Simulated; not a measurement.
## Single-point calculation of Mg3N2 (charge +1)

Mg3N2, charge +1, multiplicity 4, computed with UHF/STO-3G.

The geometry comes from this level: PBE-D4/def2-SVP.

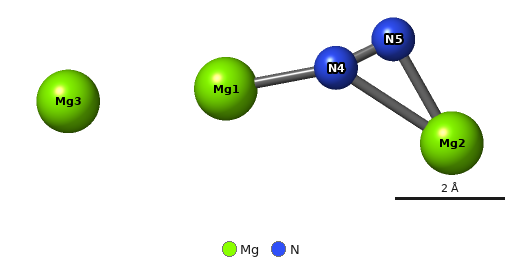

The structure as given in the input (ball-and-stick view, seen at a tilt; atoms are numbered from 1 in the order of the input). Sticks mark near contacts.

**Key numbers**

```csv
quantity,value
outcome,converged
total energy,−19010.5648 eV
⟨S²⟩,3.930
SCF solution under orbital rotations,stable
HOMO (either spin),−5.24 eV
LUMO (either spin),3.16 eV
hardware,"4 threads of Arm Neoverse V2, 23 GiB of memory available, shared host"
peak memory,0.35 GiB
```

**Input file**
```yaml
crystal:
  periodic: [false, false, false]
  atoms:
    - {symbol: Mg, position_ang: [1.236077, -0.101753, 0.465277]}
    - {symbol: Mg, position_ang: [-2.920382, -0.886195, -0.303421]}
    - {symbol: Mg, position_ang: [4.182991, -0.404952, 0.075144]}
    - {symbol: N, position_ang: [-0.725964, 0.418108, -0.164417]}
    - {symbol: N, position_ang: [-1.772722, 0.974800, -0.072583]}
basis:
  gaussian: {orbitals: STO-3G}
total_charge: 1
magnetization: {spin_polarized: true, initial_magnetization: 3}
hamiltonian: {xc: hf}
scf: {omitted_lower_state_checks: [starts]}
output: {orbitals: {seedname: orbitals}}
```

Launched with:
```bash
dft run in.yaml --threads 4 --pin off --events-out ev --progress --plain --max-ram 3916MiB
```

**What the program printed**
```
Functional definition: HF
  name "HF"
  cite "Fock, Z. Phys. 61, 126 (1930) doi:10.1007/BF01340294"
  parent pbe
  exchange = exact_x
  correlation = 0
these checks for a lower state are left out or cut short: starts
390 factors; integrals over basis functions are off by at most 3.3e-4 eV
mean field evaluation 1: about -18988.3564 eV, gradient 3.5e1 eV
mean field evaluation 2: about -18988.6402 eV, gradient 3.5e1 eV
mean field evaluation 4: about -19008.7403 eV, gradient 7.7e0 eV
mean field evaluation 8: about -19010.2896 eV, gradient 4.7e-1 eV
mean field evaluation 16: about -19010.4956 eV, gradient 3.6e-1 eV
mean field -19010.56477041 eV, -698.6253694888 hartree, gradient 1.4e-5 eV, S^2 3.930257; 0 other end points of the search recorded, 0 dependent functions left out
reference -19010.56477041 eV, -698.6253694888 hartree; 26, 23 occupied and 11, 14 virtual orbitals, 390 factors
Total energy: -19010.56477041 eV, -698.6253694888 hartree
Checks for a lower state left out: starts
```

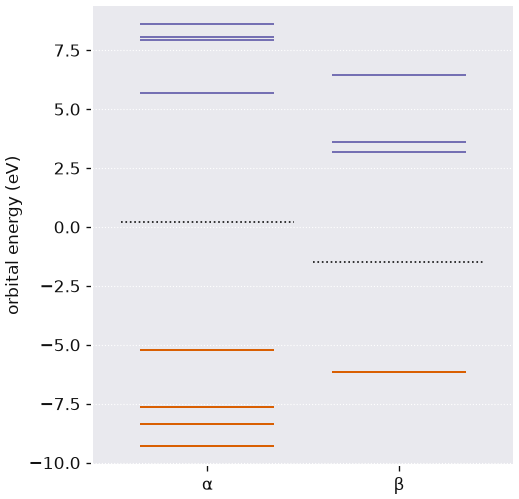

Orbital energies near the frontier for α and β spins; the dotted line parts filled from empty levels, and levels within 0.02 eV of each other stand side by side. α: highest filled −5.24 eV, lowest empty 5.69 eV, 10.93 eV apart; β: highest filled −6.15 eV, lowest empty 3.16 eV, 9.31 eV apart.

The run behind this (5 atoms in its input) needed 0.2 s on 4 threads of Arm Neoverse V2. The machine was shared, and the program was a development build.
